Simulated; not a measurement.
# From density of states to photoemission: YPt₃

YPt₃, cubic, space group Pm3̄m (No. 221); a = 4.069 Å. Calculated with the r²SCAN functional (a plane-wave cutoff of 500 eV and 8 × 8 × 8 k-points); the density of states was taken on 12 × 12 × 12 k-points. Each shell's density of states is weighted with its atomic cross section and broadened (Gaussian of 0.6 eV, Lorentzian of 0.2 eV).

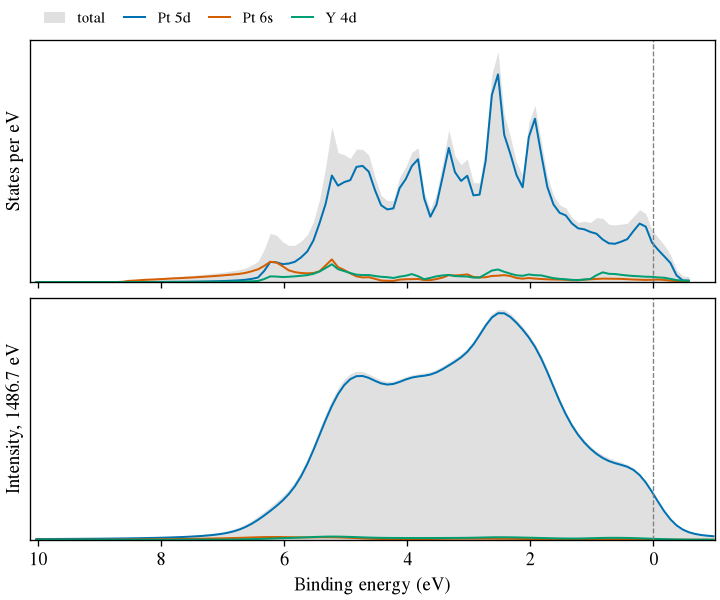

Of the filled states in the plot 81 % are Pt 5d, but they give 97 % of the intensity that these states yield at 1486.7 eV, since their cross section per electron is the larger one. In the plot the spectrum peaks at 2.5 eV (Pt 5d, 98 %) and 4.8 eV (Pt 5d, 97 %). Another strong line lies outside the plot: Y 4p at 22.4 eV.

Kohn–Sham levels stand in for ionisation energies here, which is an approximation. Spin–orbit coupling is left out; with Pt it would split and shift some states.

Measured cost: 8.6 s on 4 threads of Intel Xeon Platinum 8375C at 2.90GHz (Ice Lake), shared host (SCF, states at listed k-points, bands and DOS, r2SCAN, YPt3, 4 atoms, k-mesh 8×8×8, cutoff 500 eV, dense mesh 12×12×12).
